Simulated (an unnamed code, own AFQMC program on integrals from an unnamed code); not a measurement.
# BSiC (doublet): quantum Monte Carlo beside coupled cluster at angle B1–C2–Si3 = 101.1°, cc-pVDZ

Aim: compute BSiC (doublet) with auxiliary-field quantum Monte Carlo on the same integrals as coupled cluster, and set the energies side by side.

The runs use the unnamed code, Gaussian basis, and an in-house AFQMC program on its integrals; all values are calculated; cc-pVDZ, frozen cores.

Plan: PBE (unrestricted); r2SCAN (unrestricted); PBE0 (unrestricted); B3LYP (unrestricted); wB97M-V (unrestricted); B2PLYP (unrestricted); CCSD(T) on ROHF; CCSDT(Q) on ROHF; Phaseless AFQMC, CISD trial on ROHF; Phaseless AFQMC, single-determinant trial on ROHF; Free-projection AFQMC, CISD trial on ROHF; CCSD(T) on UHF; CCSDT(Q) on UHF; Phaseless AFQMC, single-determinant trial on UHF; Free-projection AFQMC, CISD trial on UHF.

5 further runs of the same task are left out: 5 that didn't finish. Runs told in other sessions of the task aren't counted.

## 1. The geometry

The geometry derives from a PBE0/def2-TZVP stationary point (not a proven minimum). One angle is set to the value named; bond lengths are kept.

3 atoms, charge 0, spin multiplicity 2.

Atoms are counted from 1 here; the program's logs count them from 0.

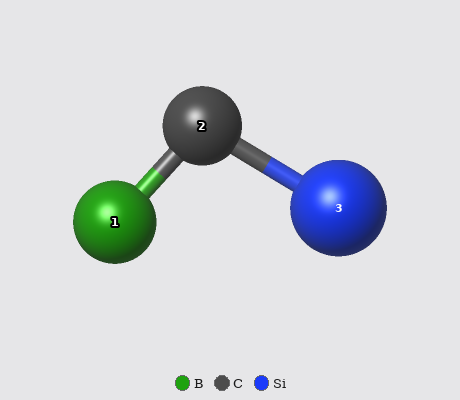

The geometry (boron green, carbon dark grey, silicon blue); atoms are numbered from 1 in the order of the file.

Geometry (Å):

```xyz
3

B     0.0980    0.0000   -1.5474
C    -0.7725    0.0000   -0.4895
Si    0.2927    0.0000    0.8050
```

## 2. PBE (unrestricted)

The input, in.yaml:

```yaml
crystal:
  periodic: [false, false, false]
  atoms:
    - {symbol: B, position_ang: [0.097972, 0.000000, -1.547391]}
    - {symbol: C, position_ang: [-0.772533, 0.000000, -0.489506]}
    - {symbol: Si, position_ang: [0.292660, 0.000000, 0.804976]}
basis:
  gaussian: {orbitals: cc-pVDZ}
magnetization: {spin_polarized: true, initial_magnetization: 1}
hamiltonian: {xc: {name: PBE}}
output: {orbitals: {seedname: orbitals}}
```

Command:

```
$ dft run in.yaml --threads 1 --pin off --events-out ev --progress --plain --max-ram 1382MiB
```

The log of the run:

```text
Functional definition: PBE
  name "PBE"
  cite "Perdew, Burke & Ernzerhof, Phys. Rev. Lett. 77, 3865 (1996) doi:10.1103/PhysRevLett.77.3865"
  parent pbe
  parameter kappa = 0.804
  parameter beta = 0.06672455060314922
  exchange = pbe_x(kappa = kappa, mu = beta*pi^2/3)
  correlation = pbe_c(beta = beta)
572 factors; their error is unknown
mean field evaluation 1: about -9565.7975 eV, gradient 4.9e1 eV
mean field evaluation 2: about -9483.4284 eV, gradient 9.3e1 eV
mean field evaluation 4: about -9560.8058 eV, gradient 3.6e1 eV
mean field evaluation 8: about -9579.1922 eV, gradient 7.5e-1 eV
mean field evaluation 16: about -9579.1758 eV, gradient 3.5e-4 eV
mean field -9579.17576379 eV, -352.0282163209 hartree, gradient 8.9e-5 eV, S^2 0.759818; 0 other end points of the search recorded, 0 dependent functions left out
reference -9579.17579168 eV, -352.0282173456 hartree; 13, 12 occupied and 33, 34 virtual orbitals, 572 factors
Total energy: -9579.17579168 eV, -352.0282173456 hartree
```

Run time: 0.54 s. Hardware: 1 thread of Intel Xeon 6975P-C (Granite Rapids), shared host.

From the report: ⟨S²⟩ of the determinant 0.760 (pure doublet: 0.75).

## 3. r2SCAN (unrestricted)

in.yaml, as its differences from that of step 2:

```diff
@@ -9,3 +9,2 @@
 magnetization: {spin_polarized: true, initial_magnetization: 1}
-hamiltonian: {xc: {name: PBE}}
-output: {orbitals: {seedname: orbitals}}
+hamiltonian: {xc: {name: r2SCAN}}
```

Same command.

The log of the run:

```text
Functional definition: r2SCAN
  name "r2SCAN"
  cite "Furness, Kaplan, Ning, Perdew & Sun, J. Phys. Chem. Lett. 11, 8208 (2020) doi:10.1021/acs.jpclett.0c02405"
  cite "Furness, Kaplan, Ning, Perdew & Sun, J. Phys. Chem. Lett. 11, 9248 (2020) doi:10.1021/acs.jpclett.0c03077"
  parent r2scan
  parameter k0 = 0.174
  parameter k1 = 0.065
  parameter a1 = 4.9479
  exchange = r2scan_x(k0 = k0, k1 = k1, a1 = a1)
  correlation = r2scan_c
572 factors; their error is unknown
mean field evaluation 1: about -9572.5455 eV, gradient 4.5e1 eV
mean field evaluation 2: about -9505.6839 eV, gradient 8.7e1 eV
mean field evaluation 4: about -9580.9982 eV, gradient 1.8e1 eV
mean field evaluation 8: about -9583.8374 eV, gradient 1.3e-1 eV
mean field evaluation 16: about -9583.8164 eV, gradient 1.1e-3 eV
mean field -9583.81641024 eV, -352.1987569321 hartree, gradient 7.3e-5 eV, S^2 0.765723; 0 other end points of the search recorded, 0 dependent functions left out
reference -9583.81641927 eV, -352.1987572640 hartree; 13, 12 occupied and 33, 34 virtual orbitals, 572 factors
Total energy: -9583.81641927 eV, -352.1987572640 hartree
```

It took 2.3 s on 1 thread of Intel Xeon 6975P-C (Granite Rapids), shared host.

From the report: ⟨S²⟩ of the determinant 0.766 (pure doublet: 0.75).

## 4. PBE0 (unrestricted)

in.yaml, as its differences from that of step 3:

```diff
@@ -9,2 +9,3 @@
 magnetization: {spin_polarized: true, initial_magnetization: 1}
-hamiltonian: {xc: {name: r2SCAN}}
+hamiltonian: {xc: {name: PBE0}}
+output: {orbitals: {seedname: orbitals}}
```

The command is unchanged.

The log of the run:

```text
Functional definition: PBE0
  name "PBE0"
  cite "Adamo & Barone, J. Chem. Phys. 110, 6158 (1999) doi:10.1063/1.478522"
  cite "Perdew, Burke & Ernzerhof, Phys. Rev. Lett. 77, 3865 (1996) doi:10.1103/PhysRevLett.77.3865"
  parent pbe
  parameter a = 0.25
  parameter kappa = 0.804
  parameter beta = 0.06672455060314922
  exchange = (1 - a)*pbe_x(kappa = kappa, mu = beta*pi^2/3) + a*exact_x
  correlation = pbe_c(beta = beta)
451 factors; integrals over basis functions are off by at most 8.1e-4 eV
mean field evaluation 1: about -9570.6887 eV, gradient 4.0e1 eV
mean field evaluation 2: about -9530.0866 eV, gradient 7.6e1 eV
mean field evaluation 4: about -9579.0990 eV, gradient 9.9e0 eV
mean field evaluation 8: about -9579.9548 eV, gradient 3.5e-1 eV
mean field evaluation 16: about -9579.9578 eV, gradient 9.6e-4 eV
mean field -9579.95778327 eV, -352.0569550064 hartree, gradient 2.5e-5 eV, S^2 0.762610; 0 other end points of the search recorded, 0 dependent functions left out
reference -9579.95780430 eV, -352.0569557795 hartree; 13, 12 occupied and 33, 34 virtual orbitals, 451 factors
Total energy: -9579.95780430 eV, -352.0569557795 hartree
```

Wall time 0.81 s (1 thread of Intel Xeon 6975P-C (Granite Rapids), shared host).

From the report: ⟨S²⟩ of the determinant 0.763 (pure doublet: 0.75).

## 5. B3LYP (unrestricted)

in.yaml, as its differences from that of step 4:

```diff
@@ -9,3 +9,2 @@
 magnetization: {spin_polarized: true, initial_magnetization: 1}
-hamiltonian: {xc: {name: PBE0}}
-output: {orbitals: {seedname: orbitals}}
+hamiltonian: {xc: {name: B3LYP}}
```

Same command.

The log of the run, shortened:

```text
Functional definition: B3LYP
  name "B3LYP"
  cite "Stephens, Devlin, Chabalowski & Frisch, J. Phys. Chem. 98, 11623 (1994) doi:10.1021/j100096a001"
  cite "Becke, Phys. Rev. A 38, 3098 (1988) doi:10.1103/PhysRevA.38.3098"
  cite "Lee, Yang & Parr, Phys. Rev. B 37, 785 (1988) doi:10.1103/PhysRevB.37.785"
  cite "Vosko, Wilk & Nusair, Can. J. Phys. 58, 1200 (1980) doi:10.1139/p80-159"
[...]
451 factors; integrals over basis functions are off by at most 8.1e-4 eV
[...]
mean field -9586.11820472 eV, -352.2833463193 hartree, gradient 3.4e-5 eV, S^2 0.757967; 0 other end points of the search recorded, 0 dependent functions left out
reference -9586.11839476 eV, -352.2833533029 hartree; 13, 12 occupied and 33, 34 virtual orbitals, 451 factors
Total energy: -9586.11839476 eV, -352.2833533029 hartree
```

It took 1.2 s on 1 thread of Intel Xeon 6975P-C (Granite Rapids), shared host.

From the report: ⟨S²⟩ of the determinant 0.758 (pure doublet: 0.75).

## 6. wB97M-V (unrestricted)

in.yaml, as its differences from that of step 5:

```diff
@@ -9,2 +9,3 @@
 magnetization: {spin_polarized: true, initial_magnetization: 1}
-hamiltonian: {xc: {name: B3LYP}}
+hamiltonian: {xc: {name: wB97M-V}}
+output: {orbitals: {seedname: orbitals}}
```

Launched as before.

The log of the run, shortened:

```text
Functional definition: wB97M-V
  name "wB97M-V"
  cite "Mardirossian & Head-Gordon, J. Chem. Phys. 144, 214110 (2016) doi:10.1063/1.4952647"
  cite "Becke, J. Chem. Phys. 107, 8554 (1997) doi:10.1063/1.475007"
  cite "Vydrov & Van Voorhis, J. Chem. Phys. 133, 244103 (2010) doi:10.1063/1.3521275"
  # Of w^i u^j: cxij and so on, Table III.
[...]
  gx(w, u) = 1 - cx + cx01*u + cx10*w
  gss(w, u) = css00 + css04*u^4 + css10*w + css20*w^2 + css43*w^4*u^3
  gos(w, u) = cos00 + cos10*w + (cos20 + cos21*u)*w^2 + (cos60 + cos61*u)*w^6
[...]
      + integral(e_c_pw_mod_opposite_spin*gos(b97_w_opposite, b97_u_opposite)) + vv10(b, c)
451 factors; integrals over basis functions are off by at most 8.1e-4 eV
148 factors; integrals over basis functions are off by at most 3.8e-6 eV
[...]
mean field -9584.58803127 eV, -352.2271134820 hartree, gradient 2.2e-5 eV, S^2 0.760367; 0 other end points of the search recorded, 0 dependent functions left out
reference -9584.58806233 eV, -352.2271146235 hartree; 13, 12 occupied and 33, 34 virtual orbitals, 451 factors
Total energy: -9584.58806233 eV, -352.2271146235 hartree
```

Wall time 3.3 s (1 thread of Intel Xeon 6975P-C (Granite Rapids), shared host).

From the report: ⟨S²⟩ of the determinant 0.760 (pure doublet: 0.75).

## 7. B2PLYP (unrestricted)

in.yaml, as its differences from that of step 6:

```diff
@@ -9,3 +9,3 @@
 magnetization: {spin_polarized: true, initial_magnetization: 1}
-hamiltonian: {xc: {name: wB97M-V}}
-output: {orbitals: {seedname: orbitals}}
+hamiltonian: {xc: {name: B2PLYP}}
+correlation: {electrons: outside_noble_gas}
```

The command is unchanged.

The log of the run, shortened:

```text
Functional definition: B2PLYP
  name "B2PLYP"
  cite "Grimme, J. Chem. Phys. 124, 034108 (2006) doi:10.1063/1.2148954"
  cite "Becke, Phys. Rev. A 38, 3098 (1988) doi:10.1103/PhysRevA.38.3098"
  cite "Lee, Yang & Parr, Phys. Rev. B 37, 785 (1988) doi:10.1103/PhysRevB.37.785"
[...]
451 factors; integrals over basis functions are off by at most 8.1e-4 eV
[...]
mean field -9577.93618935 eV, -351.9826628004 hartree, gradient 3.6e-6 eV, S^2 0.764022; 0 other end points of the search recorded, 0 dependent functions left out
7 core orbitals not correlated: weight in the atoms' cores, before any rotation towards them, 1.000 or more for the frozen orbitals, at most 0.000 for the correlated occupied ones
reference -9577.93630976 eV, -351.9826672254 hartree; 6, 5 occupied and 33, 34 virtual orbitals, 451 factors
second order -9.19341627 eV of doubles, -0.00000000 eV of singles
Total energy: -9580.41853216 eV, -352.0738872158 hartree
```

Wall time 1.2 s (1 thread of Intel Xeon 6975P-C (Granite Rapids), shared host).

From the report: ⟨S²⟩ of the determinant 0.764 (pure doublet: 0.75).

## 8. CCSD(T) on ROHF

in.yaml, as its differences from that of step 7:

```diff
@@ -8,4 +8,3 @@
   gaussian: {orbitals: cc-pVDZ}
-magnetization: {spin_polarized: true, initial_magnetization: 1}
-hamiltonian: {xc: {name: B2PLYP}}
-correlation: {electrons: outside_noble_gas}
+magnetization: {spin_polarized: false, initial_magnetization: 1}
+correlation: {method: ccsd_t, electrons: outside_noble_gas, hamiltonian_folder: ham}
```

Launched as before.

The log of the run, shortened:

```text
Functional definition: HF
  name "HF"
  cite "Fock, Z. Phys. 61, 126 (1930) doi:10.1007/BF01340294"
  parent pbe
[...]
451 factors; integrals over basis functions are off by at most 8.1e-4 eV
[...]
mean field -9559.79851017 eV, -351.3161153845 hartree, gradient 1.2e-6 eV, S^2 0.750000; 7 other end points of the search recorded, 0 dependent functions left out
[...]
determinant -9559.79851017 eV, -351.3161153845 hartree, with singles and doubles -9567.40306922 eV, -351.5955777753 hartree
determinant -9557.50043766 eV, -351.2316627775 hartree, with singles and doubles -9564.80955853 eV, -351.5002680151 hartree
determinant -9557.18483919 eV, -351.2200647476 hartree, with singles and doubles -9564.85363245 eV, -351.5018877019 hartree
7 core orbitals not correlated: weight in the atoms' cores, before any rotation towards them, 1.000 or more for the frozen orbitals, at most 0.000 for the correlated occupied ones
reference -9559.79851017 eV, -351.3161153845 hartree; 6, 5 occupied and 33, 34 virtual orbitals, 451 factors
second order -7.02064846 eV of doubles, -0.03486197 eV of singles
cycle   1  -7.60430171 eV  change    2.6e-4 eV  update   2.0e-3
[...]
cycle   8  -7.60540294 eV  change    1.3e-5 eV  update   1.2e-5
perturbative correction -0.48425527 eV, -0.0177960530 hartree
Total energy: -9567.88816838 eV, -351.6134048403 hartree
```

Run time: 3.6 s. Hardware: 1 thread of Intel Xeon 6975P-C (Granite Rapids), shared host.

From the report: correlation -8.0897 eV; T1 0.030; largest double amplitude 0.06.

This run also writes the integrals to the folder ham.

## 9. CCSDT(Q) on ROHF

in.yaml, as its differences from that of step 8:

```diff
@@ -9,2 +9,2 @@
 magnetization: {spin_polarized: false, initial_magnetization: 1}
-correlation: {method: ccsd_t, electrons: outside_noble_gas, hamiltonian_folder: ham}
+correlation: {method: ccsdt_q, electrons: outside_noble_gas}
```

The command is unchanged.

The log of the run, shortened:

```text
Functional definition: HF
  name "HF"
  cite "Fock, Z. Phys. 61, 126 (1930) doi:10.1007/BF01340294"
  parent pbe
[...]
874 factors; integrals over basis functions are off by at most 1.4e-7 eV
[...]
mean field -9559.79856904 eV, -351.3161175481 hartree, gradient 8.4e-6 eV, S^2 0.750000; 7 other end points of the search recorded, 0 dependent functions left out
[...]
determinant -9559.79856904 eV, -351.3161175481 hartree, with singles and doubles -9567.40313170 eV, -351.5955800712 hartree
determinant -9557.50049113 eV, -351.2316647427 hartree, with singles and doubles -9564.80962052 eV, -351.5002702933 hartree
determinant -9557.18489412 eV, -351.2200667663 hartree, with singles and doubles -9564.85368493 eV, -351.5018896305 hartree
7 core orbitals not correlated: weight in the atoms' cores, before any rotation towards them, 1.000 or more for the frozen orbitals, at most 0.000 for the correlated occupied ones
reference -9559.79856904 eV, -351.3161175481 hartree; 6, 5 occupied and 33, 34 virtual orbitals, 874 factors
second order -7.02066607 eV of doubles, -0.03486205 eV of singles
cycle   1  -7.18479554 eV  change   -1.3e-1 eV  update   1.2e-1
[...]
cycle  23  -8.11734327 eV  change    3.1e-7 eV  update   5.8e-7
perturbative correction -0.04423449 eV, -0.0016255873 hartree
Total energy: -9567.96014679 eV, -351.6160499984 hartree
```

It took 25 s on 1 thread of Intel Xeon 6975P-C (Granite Rapids), shared host; peak memory 0.51 GiB.

From the report: correlation -8.1616 eV; T1 0.032; largest double amplitude 0.08.

## 10. Phaseless AFQMC, CISD trial on ROHF

It reads the integrals that the CCSD(T) run on this determinant wrote.

Command:

```
$ afqmc ham --method phaseless --trial cisd --walkers 60 --populations 1 --least-time 40 --time-step 0.005 --steps-per-block 50 --equilibration-blocks 28 --max-blocks 300 --target-error 0.0004 --factor-cut 1e-05 --start spin_pure --seed 3494 --release-times 0.24,0.51,0.99,1.62,2.4 --release-step 0.03 --release-every 4 --taylor-order 6
```

The log of the run:

```text
orbitals 39  electrons 6 5  factors 311 of 451
reference energy -351.31611538 Eh
CCSD correlation -0.27949348 Eh in 15 cycles, weight of the determinant in the CISD state 0.8302
energy of the start -351.595609 Eh
 block  time / (1/Eh)  mean weight  energy / Eh
     1     0.250  0.9978  -351.590612
     2     0.500  1.0009  -351.594564
     3     0.750  0.9985  -351.597046
     4     1.000  1.0008  -351.602019
     5     1.250  1.0008  -351.599406
     6     1.500  0.9974  -351.613365
     7     1.750  0.9999  -351.610754
     8     2.000  0.9983  -351.611590
     9     2.250  1.0024  -351.626304
    10     2.500  0.9984  -351.627381
    17     4.250  0.9997  -351.615266
    25     6.250  0.9989  -351.620656
    33     8.250  1.0003  -351.601447
    41    10.250  0.9995  -351.614963
    49    12.250  1.0002  -351.628786
    57    14.250  1.0018  -351.611665
    65    16.250  1.0008  -351.619380
    73    18.250  1.0013  -351.608742
    81    20.250  0.9992  -351.614354
    89    22.250  0.9987  -351.608810
    97    24.250  1.0027  -351.619019
   105    26.250  1.0019  -351.623641
   113    28.250  1.0005  -351.614601
   121    30.250  0.9992  -351.610822
   129    32.250  1.0003  -351.612783
   137    34.250  1.0005  -351.606165
   145    36.250  0.9986  -351.613907
   153    38.250  0.9996  -351.624337
   161    40.250  1.0025  -351.608932
   169    42.250  0.9989  -351.603039
   177    44.250  0.9981  -351.610344
   185    46.250  0.9996  -351.615568
   193    48.250  1.0020  -351.607141
   201    50.250  1.0009  -351.632408
   209    52.250  1.0002  -351.607919
   217    54.250  1.0001  -351.612569
   225    56.250  0.9988  -351.613806
   233    58.250  0.9979  -351.606724
   241    60.250  1.0007  -351.612757
   249    62.250  1.0009  -351.610422
   257    64.250  1.0000  -351.607949
   265    66.250  0.9975  -351.610428
   273    68.250  0.9995  -351.616167
   281    70.250  0.9998  -351.621809
   289    72.250  0.9987  -351.610601
   297    74.250  1.0014  -351.635674
   305    76.250  1.0011  -351.612456
   313    78.250  0.9985  -351.605378
   321    80.250  0.9993  -351.610946
blocks merged  error / Eh  count
     1  0.000537  300
     2  0.000667  150
     4  0.000807  75
     8  0.000935  37
    16  0.001000  18
    32  0.001027  9
released: time / (1/Eh)  energy / Eh  error  mean overlap
  0.24  -351.614859  0.001170  1.0069
  0.51  -351.615836  0.000960  0.9924
  0.99  -351.615419  0.000836  1.0054
  1.62  -351.613857  0.001022  1.0173
  2.40  -351.618395  0.001511  0.9708
energy -351.614706 +/- 0.001000 Eh
```

Energy -9567.9236 ± 0.0272 eV. Caveats: constraint bias not in the error; error above the target.

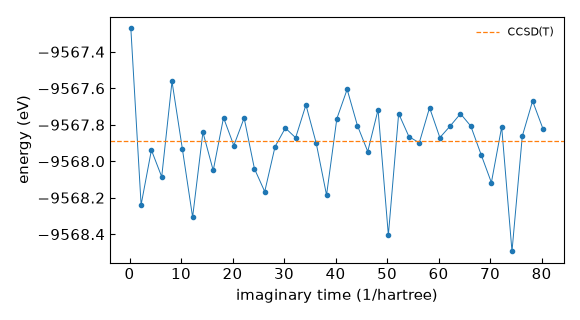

Block energies along the walk.

## 11. Phaseless AFQMC, single-determinant trial on ROHF

It reads the integrals that the CCSD(T) run on this determinant wrote.

Command:

```
$ afqmc ham --method phaseless --trial hf --walkers 120 --populations 1 --least-time 40 --time-step 0.005 --steps-per-block 20 --equilibration-blocks 112 --max-blocks 600 --target-error 0.0012000000000000001 --factor-cut 1e-05 --start spin_pure --seed 5157 --taylor-order 6
```

The log of the run:

```text
orbitals 39  electrons 6 5  factors 311 of 451
reference energy -351.31611538 Eh
CCSD correlation -0.27949348 Eh in 15 cycles, weight of the determinant in the CISD state 0.8302
energy of the start -351.316115 Eh
 block  time / (1/Eh)  mean weight  energy / Eh
     1     0.100  1.0016  -351.363977
     2     0.200  1.0027  -351.409043
     3     0.300  1.0028  -351.434161
     4     0.400  1.0008  -351.471976
     5     0.500  1.0017  -351.492334
     6     0.600  1.0004  -351.509870
     7     0.700  1.0002  -351.515174
     8     0.800  1.0033  -351.543852
     9     0.900  1.0013  -351.545628
    10     1.000  1.0006  -351.558063
    18     1.800  0.9997  -351.570645
    35     3.500  0.9987  -351.614410
    52     5.200  0.9999  -351.607877
    69     6.900  1.0001  -351.593547
    86     8.600  1.0008  -351.561736
   103    10.300  0.9996  -351.625970
   120    12.000  1.0011  -351.631243
   137    13.700  1.0005  -351.632833
   154    15.400  0.9990  -351.593539
   171    17.100  0.9997  -351.619782
   188    18.800  0.9985  -351.591101
   205    20.500  1.0021  -351.626612
   222    22.200  1.0010  -351.639632
   239    23.900  1.0010  -351.590480
   256    25.600  0.9986  -351.591529
   273    27.300  1.0012  -351.617005
   290    29.000  0.9996  -351.628029
   307    30.700  0.9976  -351.607283
   324    32.400  1.0023  -351.609533
   341    34.100  0.9999  -351.607697
   358    35.800  1.0003  -351.589614
   375    37.500  1.0018  -351.623754
   392    39.200  1.0011  -351.625114
   409    40.900  1.0009  -351.602702
   426    42.600  1.0003  -351.629985
   443    44.300  0.9996  -351.605304
   460    46.000  0.9972  -351.593691
   477    47.700  0.9989  -351.612269
   494    49.400  1.0008  -351.688201
   511    51.100  0.9978  -351.578317
   528    52.800  1.0004  -351.582806
   545    54.500  0.9986  -351.554921
   562    56.200  0.9989  -351.657083
   579    57.900  1.0010  -351.610382
   596    59.600  1.0015  -351.642253
   613    61.300  1.0010  -351.603153
   630    63.000  0.9994  -351.668599
   647    64.700  1.0025  -351.672426
   664    66.400  0.9984  -351.615712
   681    68.100  1.0015  -351.640940
   698    69.800  0.9978  -351.597957
blocks merged  error / Eh  count
     1  0.001022  600
     2  0.001354  300
     4  0.001744  150
     8  0.002079  75
    16  0.002642  37
    32  0.003191  18
    64  0.002730  9
energy -351.619400 +/- 0.003191 Eh
```

Energy -9568.0513 ± 0.0868 eV. Caveats: constraint bias not in the error; error above the target.

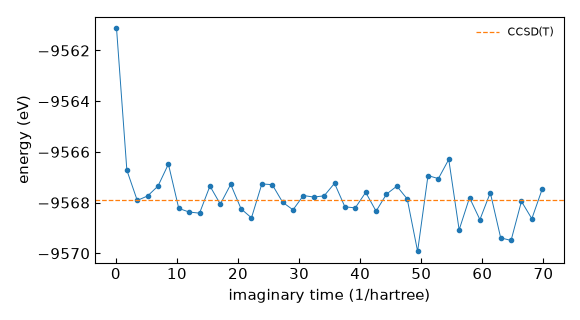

Block energies along the walk.

## 12. Free-projection AFQMC, CISD trial on ROHF

It reads the integrals that the CCSD(T) run on this determinant wrote.

Command:

```
$ afqmc ham --method free --trial cisd --walkers 60 --time-step 0.03 --max-blocks 80 --target-error 0.0004 --factor-cut 1e-05 --seed 3887 --times 0,0.21,0.42,0.81,1.2,1.8,2.4,3 --taylor-order 8
```

The log of the run:

```text
orbitals 39  electrons 6 5  factors 311 of 451
reference energy -351.31611538 Eh
CCSD correlation -0.27949348 Eh in 15 cycles, weight of the determinant in the CISD state 0.8302
repeat  energy at the last time / Eh  error
    10  -351.615185  0.001925
    20  -351.613928  0.001313
    30  -351.614921  0.001337
    40  -351.615310  0.001308
    50  -351.615235  0.001122
    60  -351.615084  0.001182
    70  -351.615064  0.001067
    80  -351.615080  0.001012
time / (1/Eh)  energy / Eh  error  mean overlap
  0.00  -351.595842  0.000344  1.2042
  0.21  -351.602783  0.000377  1.2099
  0.42  -351.606511  0.000403  1.2169
  0.81  -351.610881  0.000487  1.2177
  1.20  -351.613059  0.000556  1.2108
  1.80  -351.613901  0.000693  1.2269
  2.40  -351.615326  0.000867  1.2426
  3.00  -351.615080  0.001012  1.2870
energy -351.615080 +/- 0.001012 Eh
```

Hardware: 1 thread of Intel Xeon 6975P-C (Granite Rapids), shared host.

Energy -9567.9338 ± 0.0275 eV. Caveats: remainder of the start not in the error; error above the target.

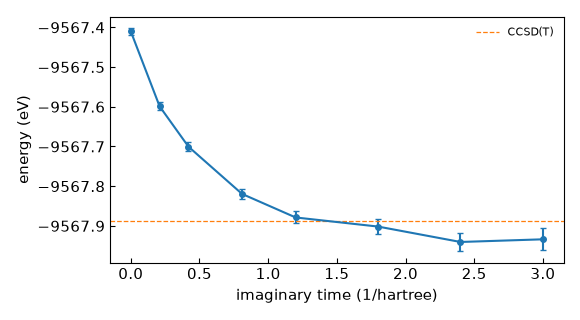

Energy against projection time, with error bars.

(Part 1 of 2 ends here.)
